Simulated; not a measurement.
# C7H12ClFN2Zr: one molecule under many settings

How do the results and run time of C7H12ClFN2Zr respond when the settings are drawn wide?

Computed with an electronic-structure code, Gaussian basis. Level: the settings change from run to run.

### Step 1. The molecule

An earlier PBE0-D4 in a triple-zeta def2 set relaxation fixed the geometry. Zr takes a core potential in def2 sets; no spin-orbit term is included.

SMILES `C[N](C)[Zr]1234([NH2])([Cl])[C@@H]5[C@H]1[C@H]2[C@@]3(F)[C@@H]54`, 24 atoms, charge 0, spin multiplicity 1.

Atoms are counted from 1 here; the program's logs count them from 0.

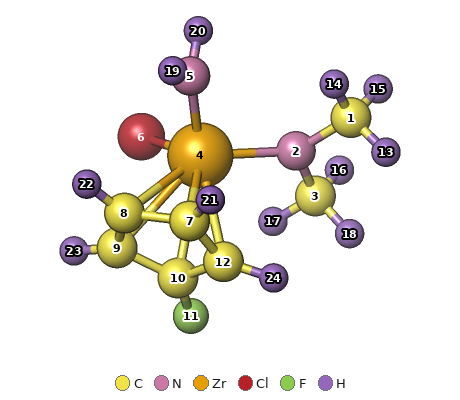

The structure; carbon yellow, nitrogen pink, zirconium amber, chlorine red, fluorine green, hydrogen purple; atoms are numbered from 1 in the order of the file.

### Step 2. r2SCANh/STO-3G

This run has a grid of angular degree 23, a point charge of -1.00 e beside it, D3(BJ) dispersion, the search for lower states set to off.

Contents of in.yaml:

```yaml
crystal:
  periodic: [false, false, false]
  atoms:
    - {symbol: C, position_ang: [-0.713783, -2.002128, -1.715168]}
    - {symbol: N, position_ang: [-0.918320, -1.240022, -0.512300]}
    - {symbol: C, position_ang: [-1.278041, -2.067361, 0.615586]}
    - {symbol: Zr, position_ang: [-0.523476, 0.700850, -0.077022]}
    - {symbol: N, position_ang: [-0.389787, 1.548484, -1.915729]}
    - {symbol: Cl, position_ang: [-2.527471, 1.474548, 1.008837]}
    - {symbol: C, position_ang: [1.956439, 1.052109, 0.035051]}
    - {symbol: C, position_ang: [1.410257, 2.243183, 0.554864]}
    - {symbol: C, position_ang: [0.761718, 1.945159, 1.771781]}
    - {symbol: C, position_ang: [0.950187, 0.570097, 1.994059]}
    - {symbol: F, position_ang: [0.496233, -0.099155, 3.051748]}
    - {symbol: C, position_ang: [1.669039, -0.004619, 0.934473]}
    - {symbol: H, position_ang: [0.087874, -2.747331, -1.595605]}
    - {symbol: H, position_ang: [-0.442932, -1.343945, -2.542046]}
    - {symbol: H, position_ang: [-1.624445, -2.550769, -1.996484]}
    - {symbol: H, position_ang: [-2.230766, -2.586560, 0.441377]}
    - {symbol: H, position_ang: [-1.410822, -1.468708, 1.524853]}
    - {symbol: H, position_ang: [-0.512879, -2.828977, 0.829255]}
    - {symbol: H, position_ang: [0.318092, 2.123423, -2.345160]}
    - {symbol: H, position_ang: [-1.204723, 1.532443, -2.519537]}
    - {symbol: H, position_ang: [2.505653, 0.951894, -0.888985]}
    - {symbol: H, position_ang: [1.449159, 3.216616, 0.089748]}
    - {symbol: H, position_ang: [0.217186, 2.621509, 2.411588]}
    - {symbol: H, position_ang: [1.955610, -1.040749, 0.844808]}
basis:
  gaussian: {orbitals: STO-3G, final_grid: {core_spheres: 8, valence_spheres: 7, degree: 23}, point_charges: [{charge: -1.00, position_ang: [7.340, 0.782, -0.962]}]}
hamiltonian: {xc: {name: r2SCANh}, dispersion: d3bj}
scf: {lower_state_search: off}
output: {forces: true}
```

The run is started by

```bash
$ dft run in.yaml --threads 11 --pin off --events-out ev --progress --plain --max-ram 174080MiB --backend cpu
```

Output, shortened:

```text
Warning: the engine holds no damping parameters fitted to this dispersion correction and functional, so the run takes those fitted to r2scanh beside the three-body term, which d3bj leaves out (hamiltonian.dispersion, under Limitations)
Functional definition: r2SCANh
  name "r2SCANh"
  cite "Bursch, Neugebauer, Ehlert & Grimme, J. Chem. Phys. 156, 134105 (2022) doi:10.1063/5.0086040"
  cite "Furness, Kaplan, Ning, Perdew & Sun, J. Phys. Chem. Lett. 11, 8208 (2020) doi:10.1021/acs.jpclett.0c02405"
  cite "Furness, Kaplan, Ning, Perdew & Sun, J. Phys. Chem. Lett. 11, 9248 (2020) doi:10.1021/acs.jpclett.0c03077"
  parent r2scan
[...]
1316 factors; integrals over basis functions are off by at most 7.6e-5 eV
[...]
mean field -120746.76567456 eV, -4437.3617934427 hartree, gradient 3.3e-6 eV, S^2 0.000000; 0 other end points of the search recorded, 0 dependent functions left out
[...]
reference -120746.76568176 eV, -4437.3617937072 hartree; 67, 67 occupied and 31, 31 virtual orbitals, 1316 factors
Total energy: -120747.04211434 eV, -4437.3719524172 hartree
Atom 0 at    -0.713783    -2.002128    -1.715168 Å, force     0.189846    -1.030183    -1.166682 eV/Å
Atom 1 at    -0.918320    -1.240022    -0.512300 Å, force    -0.013045     2.290009     0.132416 eV/Å
Atom 2 at    -1.278041    -2.067361     0.615586 Å, force    -0.360558    -1.044405     1.125642 eV/Å
Atom 3 at    -0.523476     0.700850    -0.077022 Å, force     1.469150     1.019506     0.933002 eV/Å
[...]
Atom 8 at     0.761718     1.945159     1.771781 Å, force    -0.806337     1.182850    -0.330260 eV/Å
Atom 9 at     0.950187     0.570097     1.994059 Å, force    -0.758380    -0.760531     0.915552 eV/Å
Atom 10 at     0.496233    -0.099155     3.051748 Å, force    -0.523656    -0.907015     1.596476 eV/Å
Atom 11 at     1.669039    -0.004619     0.934473 Å, force     0.171229    -0.816574    -1.183236 eV/Å
Atom 12 at     0.087874    -2.747331    -1.595605 Å, force     0.204103    -0.197328    -0.019780 eV/Å
Atom 13 at    -0.442932    -1.343945    -2.542046 Å, force     0.093330     0.271196    -0.210866 eV/Å
Atom 14 at    -1.624445    -2.550769    -1.996484 Å, force    -0.248078    -0.187159    -0.125469 eV/Å
Atom 15 at    -2.230766    -2.586560     0.441377 Å, force    -0.262362    -0.249780    -0.040409 eV/Å
Atom 16 at    -1.410822    -1.468708     1.524853 Å, force     0.050030     0.291677     0.165525 eV/Å
Atom 17 at    -0.512879    -2.828977     0.829255 Å, force     0.154354    -0.249984     0.080288 eV/Å
Atom 18 at     0.318092     2.123423    -2.345160 Å, force     1.253506     1.001869    -0.789667 eV/Å
Atom 19 at    -1.204723     1.532443    -2.519537 Å, force    -1.224819     0.018534    -1.042382 eV/Å
Atom 20 at     2.505653     0.951894    -0.888985 Å, force     0.419561    -0.006868    -0.402535 eV/Å
Atom 21 at     1.449159     3.216616     0.089748 Å, force     0.124032     0.453892    -0.205383 eV/Å
Atom 22 at     0.217186     2.621509     2.411588 Å, force    -0.139872     0.329876     0.318421 eV/Å
Atom 23 at     1.955610    -1.040749     0.844808 Å, force     0.240650    -0.413665    -0.024701 eV/Å
Dipole moment:     0.765216    -0.203026    -0.518717 e Å
Checks for a lower state left out: stability, starts, cluster_reference, orbital_swaps, neighbouring_geometries, increment
```

It took 6.5 s on 11 threads of AMD EPYC 7R13, shared host.

Largest force 2.567 eV/Å, dipole 4.55 D.

### Step 3. PBE-QIDH/cc-pVTZ-DK

This run has charge +1, multiplicity 2, atoms shaken by 0.08 Å.

Contents of in.yaml:

```yaml
crystal:
  periodic: [false, false, false]
  atoms:
    - {symbol: C, position_ang: [-0.733893, -2.024887, -1.695268]}
    - {symbol: N, position_ang: [-0.918882, -1.324129, -0.576970]}
    - {symbol: C, position_ang: [-1.230807, -2.131206, 0.631445]}
    - {symbol: Zr, position_ang: [-0.548638, 0.573698, -0.061299]}
    - {symbol: N, position_ang: [-0.382809, 1.496802, -1.950840]}
    - {symbol: Cl, position_ang: [-2.633712, 1.331873, 1.093837]}
    - {symbol: C, position_ang: [2.025528, 1.054185, 0.072560]}
    - {symbol: C, position_ang: [1.340579, 2.199733, 0.704398]}
    - {symbol: C, position_ang: [0.750154, 1.984184, 1.787773]}
    - {symbol: C, position_ang: [0.820960, 0.553569, 2.044554]}
    - {symbol: F, position_ang: [0.538263, -0.075732, 2.963344]}
    - {symbol: C, position_ang: [1.557226, -0.116183, 0.982787]}
    - {symbol: H, position_ang: [0.070735, -2.917922, -1.593009]}
    - {symbol: H, position_ang: [-0.427412, -1.309414, -2.398617]}
    - {symbol: H, position_ang: [-1.592966, -2.587085, -2.069104]}
    - {symbol: H, position_ang: [-2.265129, -2.534833, 0.368938]}
    - {symbol: H, position_ang: [-1.526549, -1.504400, 1.530520]}
    - {symbol: H, position_ang: [-0.476893, -2.954956, 0.776215]}
    - {symbol: H, position_ang: [0.511400, 2.114118, -2.443439]}
    - {symbol: H, position_ang: [-1.272067, 1.664431, -2.665475]}
    - {symbol: H, position_ang: [2.502446, 0.971994, -0.761365]}
    - {symbol: H, position_ang: [1.477880, 3.262165, 0.120510]}
    - {symbol: H, position_ang: [0.235774, 2.529817, 2.382144]}
    - {symbol: H, position_ang: [1.975818, -1.010613, 0.872952]}
basis:
  gaussian: {orbitals: cc-pVTZ-DK}
total_charge: 1
magnetization: {spin_polarized: true, initial_magnetization: 1}
hamiltonian: {xc: {name: PBE-QIDH}}
output: {forces: true}
```

The run is started by

```bash
$ dft run in.yaml --threads 11 --pin off --events-out ev --progress --plain --max-ram 174080MiB --backend cuda --devices 0, --max-vram 75GiB
```

Output, shortened:

```text
Functional definition: PBE-QIDH
  name "PBE-QIDH"
  cite "Brémond, Sancho-García, Pérez-Jiménez & Adamo, J. Chem. Phys. 141, 031101 (2014) doi:10.1063/1.4890314"
  cite "Perdew, Burke & Ernzerhof, Phys. Rev. Lett. 77, 3865 (1996) doi:10.1103/PhysRevLett.77.3865"
[...]
3459 factors; integrals over basis functions are off by at most 1.1e-3 eV
[...]
mean field -123565.17248612 eV, -4540.9363333829 hartree, gradient 2.3e-6 eV, S^2 0.764951; 5 other end points of the search recorded, 0 dependent functions left out
29 core orbitals not correlated: weight in the atoms' cores, before any rotation towards them, 1.000 or more for the frozen orbitals, at most 0.000 for the correlated occupied ones
reference -123565.17250957 eV, -4540.9363342445 hartree; 38, 37 occupied and 512, 513 virtual orbitals, 3459 factors
second order -72.88736289 eV of doubles, -0.00000000 eV of singles
[...]
Atom 14 at    -1.592966    -2.587085    -2.069104 Å, force    -0.374665     0.090311     0.227014 eV/Å
Atom 15 at    -2.265129    -2.534833     0.368938 Å, force     1.366395    -0.173844     0.370621 eV/Å
Atom 16 at    -1.526549    -1.504400     1.530520 Å, force     1.174100    -0.578155    -0.941726 eV/Å
Atom 17 at    -0.476893    -2.954956     0.776215 Å, force    -0.915325     1.056791     0.047331 eV/Å
Atom 18 at     0.511400     2.114118    -2.443439 Å, force    -3.700179    -2.552362     2.013409 eV/Å
Atom 19 at    -1.272067     1.664431    -2.665475 Å, force     3.100123    -0.587751     2.594759 eV/Å
Atom 20 at     2.502446     0.971994    -0.761365 Å, force     2.855926    -0.212122    -4.917097 eV/Å
Atom 21 at     1.477880     3.262165     0.120510 Å, force    -0.674132    -2.809233     1.953329 eV/Å
Atom 22 at     0.235774     2.529817     2.382144 Å, force    -3.187874     4.018850     3.649137 eV/Å
Atom 23 at     1.975818    -1.010613     0.872952 Å, force     1.223139    -3.764676     0.224441 eV/Å
Dipole moment:     0.411749    -1.159240    -0.801991 e Å
```

Run time: 91 s. Hardware: 1 × H100 with 11 threads of AMD EPYC 7R13, shared host; peak host memory 7.3 GiB.

Largest force 13.905 eV/Å, ⟨S²⟩ 0.765.

### Step 4. r2SCAN0/x2c-TZVPPall

This run has the search for lower states set to light.

Contents of in.yaml:

```yaml
crystal:
  periodic: [false, false, false]
  atoms:
    - {symbol: C, position_ang: [-0.713783, -2.002128, -1.715168]}
    - {symbol: N, position_ang: [-0.918320, -1.240022, -0.512300]}
    - {symbol: C, position_ang: [-1.278041, -2.067361, 0.615586]}
    - {symbol: Zr, position_ang: [-0.523476, 0.700850, -0.077022]}
    - {symbol: N, position_ang: [-0.389787, 1.548484, -1.915729]}
    - {symbol: Cl, position_ang: [-2.527471, 1.474548, 1.008837]}
    - {symbol: C, position_ang: [1.956439, 1.052109, 0.035051]}
    - {symbol: C, position_ang: [1.410257, 2.243183, 0.554864]}
    - {symbol: C, position_ang: [0.761718, 1.945159, 1.771781]}
    - {symbol: C, position_ang: [0.950187, 0.570097, 1.994059]}
    - {symbol: F, position_ang: [0.496233, -0.099155, 3.051748]}
    - {symbol: C, position_ang: [1.669039, -0.004619, 0.934473]}
    - {symbol: H, position_ang: [0.087874, -2.747331, -1.595605]}
    - {symbol: H, position_ang: [-0.442932, -1.343945, -2.542046]}
    - {symbol: H, position_ang: [-1.624445, -2.550769, -1.996484]}
    - {symbol: H, position_ang: [-2.230766, -2.586560, 0.441377]}
    - {symbol: H, position_ang: [-1.410822, -1.468708, 1.524853]}
    - {symbol: H, position_ang: [-0.512879, -2.828977, 0.829255]}
    - {symbol: H, position_ang: [0.318092, 2.123423, -2.345160]}
    - {symbol: H, position_ang: [-1.204723, 1.532443, -2.519537]}
    - {symbol: H, position_ang: [2.505653, 0.951894, -0.888985]}
    - {symbol: H, position_ang: [1.449159, 3.216616, 0.089748]}
    - {symbol: H, position_ang: [0.217186, 2.621509, 2.411588]}
    - {symbol: H, position_ang: [1.955610, -1.040749, 0.844808]}
basis:
  gaussian: {orbitals: x2c-TZVPPall}
hamiltonian: {xc: {name: r2SCAN0}}
scf: {lower_state_search: light}
```

Launched as before.

Output, shortened:

```text
Functional definition: r2SCAN0
  name "r2SCAN0"
  cite "Bursch, Neugebauer, Ehlert & Grimme, J. Chem. Phys. 156, 134105 (2022) doi:10.1063/5.0086040"
  cite "Furness, Kaplan, Ning, Perdew & Sun, J. Phys. Chem. Lett. 11, 8208 (2020) doi:10.1021/acs.jpclett.0c02405"
  cite "Furness, Kaplan, Ning, Perdew & Sun, J. Phys. Chem. Lett. 11, 9248 (2020) doi:10.1021/acs.jpclett.0c03077"
  parent r2scan
[...]
3361 factors; their error is unknown
[...]
mean field -123638.07055269 eV, -4543.6152879170 hartree, gradient 1.5e-5 eV, S^2 0.000000; 0 other end points of the search recorded, 0 dependent functions left out
reference -123638.07057263 eV, -4543.6152886501 hartree; 67, 67 occupied and 532, 532 virtual orbitals, 3361 factors
Total energy: -123638.07057263 eV, -4543.6152886501 hartree
Relativity: scalar
```

Run time: 19 s. Hardware: 1 × H100 with 11 threads of AMD EPYC 7R13, shared host.

### Step 5. B97M-V/cc-pVTZ-DK

Edit in.yaml of step 4 so:

```diff
@@ -28,4 +28,4 @@
 basis:
-  gaussian: {orbitals: x2c-TZVPPall}
-hamiltonian: {xc: {name: r2SCAN0}}
-scf: {lower_state_search: light}
+  gaussian: {orbitals: cc-pVTZ-DK}
+hamiltonian: {xc: {name: B97M-V}}
+output: {forces: true}
```

Launched as before.

Output, shortened:

```text
Functional definition: B97M-V
  name "B97M-V"
  cite "Mardirossian & Head-Gordon, J. Chem. Phys. 142, 074111 (2015) doi:10.1063/1.4907719"
  cite "Becke, J. Chem. Phys. 107, 8554 (1997) doi:10.1063/1.475007"
  cite "Vydrov & Van Voorhis, J. Chem. Phys. 133, 244103 (2010) doi:10.1063/1.3521275"
  # Of w^i u^j: cxij and so on, Table III.
[...]
  gx(w, u) = cx00 + cx01*u + cx02*u^2 + (cx10 + cx11*u)*w
  gss(w, u) = css00 + css02*u^2 + css10*w + (css32*w^3 + css42*w^4)*u^2
  gos(w, u) = cos00 + cos01*u + cos03*u^3 + cos10*w + cos32*w^3*u^2
[...]
      + integral(e_c_pw_mod_opposite_spin*gos(b97_w_opposite, b97_u_opposite)) + vv10(b, c)
3195 factors; their error is unknown
[...]
mean field -123621.17087136 eV, -4542.9942360831 hartree, gradient 4.6e-5 eV, S^2 0.000000; 0 other end points of the search recorded, 0 dependent functions left out
[...]
Atom 14 at    -1.624445    -2.550769    -1.996484 Å, force     0.165508     0.077265     0.045227 eV/Å
Atom 15 at    -2.230766    -2.586560     0.441377 Å, force     0.172447     0.074405     0.037841 eV/Å
Atom 16 at    -1.410822    -1.468708     1.524853 Å, force     0.040899    -0.086627    -0.181946 eV/Å
Atom 17 at    -0.512879    -2.828977     0.829255 Å, force    -0.126903     0.107509    -0.030570 eV/Å
Atom 18 at     0.318092     2.123423    -2.345160 Å, force    -0.153320    -0.078091     0.008641 eV/Å
Atom 19 at    -1.204723     1.532443    -2.519537 Å, force     0.153480     0.043129     0.053073 eV/Å
Atom 20 at     2.505653     0.951894    -0.888985 Å, force    -0.125441     0.019993     0.196132 eV/Å
Atom 21 at     1.449159     3.216616     0.089748 Å, force    -0.016805    -0.216728     0.098583 eV/Å
Atom 22 at     0.217186     2.621509     2.411588 Å, force     0.118172    -0.158331    -0.151425 eV/Å
Atom 23 at     1.955610    -1.040749     0.844808 Å, force    -0.067943     0.221940     0.016946 eV/Å
Dipole moment:     0.597320    -0.119520    -0.496714 e Å
```

It took 27 s on 1 × H100 with 11 threads of AMD EPYC 7R13, shared host.

Largest force 0.263 eV/Å, dipole 3.78 D.

### Step 6. B3LYP/cc-pVTZ-DK

Options: charge -1, multiplicity 2, D3(BJ) with three-body dispersion, high accuracy.

Edit in.yaml of step 5 so:

```diff
@@ -29,3 +29,6 @@
   gaussian: {orbitals: cc-pVTZ-DK}
-hamiltonian: {xc: {name: B97M-V}}
+total_charge: -1
+magnetization: {spin_polarized: true, initial_magnetization: 1}
+hamiltonian: {xc: {name: B3LYP}, dispersion: d3bjatm}
+accuracy: high
 output: {forces: true}
```

The command is unchanged.

Output, shortened:

```text
Functional definition: B3LYP
  name "B3LYP"
  cite "Stephens, Devlin, Chabalowski & Frisch, J. Phys. Chem. 98, 11623 (1994) doi:10.1021/j100096a001"
  cite "Becke, Phys. Rev. A 38, 3098 (1988) doi:10.1103/PhysRevA.38.3098"
  cite "Lee, Yang & Parr, Phys. Rev. B 37, 785 (1988) doi:10.1103/PhysRevB.37.785"
  cite "Vosko, Wilk & Nusair, Can. J. Phys. 58, 1200 (1980) doi:10.1139/p80-159"
[...]
10583 factors; integrals over basis functions are off by at most 1.1e-7 eV
[...]
mean field -123647.34069509 eV, -4543.9559593669 hartree, gradient 9.9e-8 eV, S^2 0.751311; 10 other end points of the search recorded, 0 dependent functions left out
[...]
reference -123647.34074955 eV, -4543.9559613682 hartree; 68, 67 occupied and 511, 512 virtual orbitals, 10583 factors
Total energy: -123648.77403213 eV, -4544.0086335314 hartree
Relativity: scalar
[...]
Atom 14 at    -1.624445    -2.550769    -1.996484 Å, force    -0.069011    -0.069784    -0.056263 eV/Å
Atom 15 at    -2.230766    -2.586560     0.441377 Å, force    -0.019072    -0.086720     0.028352 eV/Å
Atom 16 at    -1.410822    -1.468708     1.524853 Å, force     0.030844    -0.051326    -0.113109 eV/Å
Atom 17 at    -0.512879    -2.828977     0.829255 Å, force    -0.002625    -0.077621     0.038404 eV/Å
Atom 18 at     0.318092     2.123423    -2.345160 Å, force     0.434948     0.256511    -0.210932 eV/Å
Atom 19 at    -1.204723     1.532443    -2.519537 Å, force     0.329267     0.082985     0.008364 eV/Å
Atom 20 at     2.505653     0.951894    -0.888985 Å, force    -0.092619     0.026327    -0.053446 eV/Å
Atom 21 at     1.449159     3.216616     0.089748 Å, force    -0.039731    -0.068691    -0.067107 eV/Å
Atom 22 at     0.217186     2.621509     2.411588 Å, force     0.006344    -0.053867    -0.087891 eV/Å
Atom 23 at     1.955610    -1.040749     0.844808 Å, force    -0.052911     0.067724    -0.042230 eV/Å
Dipole moment:     0.111414    -0.641527     0.726369 e Å
```

Wall time 2.1 min (1 × H100 with 11 threads of AMD EPYC 7R13, shared host); peak host memory 3.2 GiB.

Largest force 1.319 eV/Å, ⟨S²⟩ 0.751.

### Step 7. RPBE/def2-TZVP

Set apart from the defaults: multiplicity 3, restricted open-shell orbitals, coordinates scaled by 1.05.

Contents of in.yaml:

```yaml
crystal:
  periodic: [false, false, false]
  atoms:
    - {symbol: C, position_ang: [-0.749472, -2.102235, -1.800927]}
    - {symbol: N, position_ang: [-0.964236, -1.302023, -0.537915]}
    - {symbol: C, position_ang: [-1.341943, -2.170729, 0.646365]}
    - {symbol: Zr, position_ang: [-0.549650, 0.735892, -0.080873]}
    - {symbol: N, position_ang: [-0.409276, 1.625909, -2.011516]}
    - {symbol: Cl, position_ang: [-2.653844, 1.548275, 1.059279]}
    - {symbol: C, position_ang: [2.054261, 1.104715, 0.036804]}
    - {symbol: C, position_ang: [1.480770, 2.355343, 0.582607]}
    - {symbol: C, position_ang: [0.799804, 2.042416, 1.860370]}
    - {symbol: C, position_ang: [0.997696, 0.598602, 2.093762]}
    - {symbol: F, position_ang: [0.521044, -0.104112, 3.204336]}
    - {symbol: C, position_ang: [1.752491, -0.004850, 0.981197]}
    - {symbol: H, position_ang: [0.092268, -2.884697, -1.675385]}
    - {symbol: H, position_ang: [-0.465079, -1.411143, -2.669149]}
    - {symbol: H, position_ang: [-1.705668, -2.678307, -2.096308]}
    - {symbol: H, position_ang: [-2.342304, -2.715888, 0.463446]}
    - {symbol: H, position_ang: [-1.481363, -1.542144, 1.601096]}
    - {symbol: H, position_ang: [-0.538523, -2.970426, 0.870718]}
    - {symbol: H, position_ang: [0.333996, 2.229594, -2.462418]}
    - {symbol: H, position_ang: [-1.264959, 1.609066, -2.645514]}
    - {symbol: H, position_ang: [2.630936, 0.999489, -0.933434]}
    - {symbol: H, position_ang: [1.521617, 3.377447, 0.094235]}
    - {symbol: H, position_ang: [0.228045, 2.752584, 2.532167]}
    - {symbol: H, position_ang: [2.053390, -1.092787, 0.887048]}
basis:
  gaussian: {orbitals: def2-TZVP}
magnetization: {spin_polarized: false, initial_magnetization: 2}
hamiltonian: {xc: {name: RPBE}}
output: {forces: true}
```

Launched as before.

Output, shortened:

```text
Functional definition: RPBE
  name "RPBE"
  cite "Hammer, Hansen & Nørskov, Phys. Rev. B 59, 7413 (1999) doi:10.1103/PhysRevB.59.7413"
  cite "Perdew, Burke & Ernzerhof, Phys. Rev. Lett. 77, 3865 (1996) doi:10.1103/PhysRevLett.77.3865"
[...]
2831 factors; their error is unknown
[...]
mean field -26960.65751512 eV, -990.7858890908 hartree, gradient 3.5e-6 eV, S^2 2.000000; 10 other end points of the search recorded, 0 dependent functions left out
[...]
reference -26960.65760481 eV, -990.7858923868 hartree; 54, 52 occupied and 405, 407 virtual orbitals, 2831 factors
Total energy: -26960.65760481 eV, -990.7858923868 hartree
Atom 0 at    -0.749472    -2.102235    -1.800927 Å, force     0.087553    -0.102624    -0.229503 eV/Å
Atom 1 at    -0.964236    -1.302023    -0.537915 Å, force     0.063711    -2.367950     0.310861 eV/Å
[...]
Atom 14 at    -1.705668    -2.678307    -2.096308 Å, force     1.059263     0.647721     0.416119 eV/Å
Atom 15 at    -2.342304    -2.715888     0.463446 Å, force     1.122645     0.467788     0.088766 eV/Å
Atom 16 at    -1.481363    -1.542144     1.601096 Å, force     0.252687    -0.639847    -1.367985 eV/Å
Atom 17 at    -0.538523    -2.970426     0.870718 Å, force    -0.889838     0.899397    -0.433811 eV/Å
Atom 18 at     0.333996     2.229594    -2.462418 Å, force    -1.092558    -0.784889     0.593406 eV/Å
Atom 19 at    -1.264959     1.609066    -2.645514 Å, force     1.324743     0.110241     0.511403 eV/Å
Atom 20 at     2.630936     0.999489    -0.933434 Å, force    -0.716451     0.120611     1.220807 eV/Å
Atom 21 at     1.521617     3.377447     0.094235 Å, force    -0.021149    -1.264426     0.605230 eV/Å
Atom 22 at     0.228045     2.752584     2.532167 Å, force     0.722432    -0.900941    -0.856912 eV/Å
Atom 23 at     2.053390    -1.092787     0.887048 Å, force    -0.308069     1.370571     0.135633 eV/Å
Dipole moment:     0.509084    -0.621989    -0.764058 e Å
```

Wall time 94 s (1 × H100 with 11 threads of AMD EPYC 7R13, shared host).

Largest force 2.861 eV/Å, dipole 5.33 D.

[end of part 1 of 2]
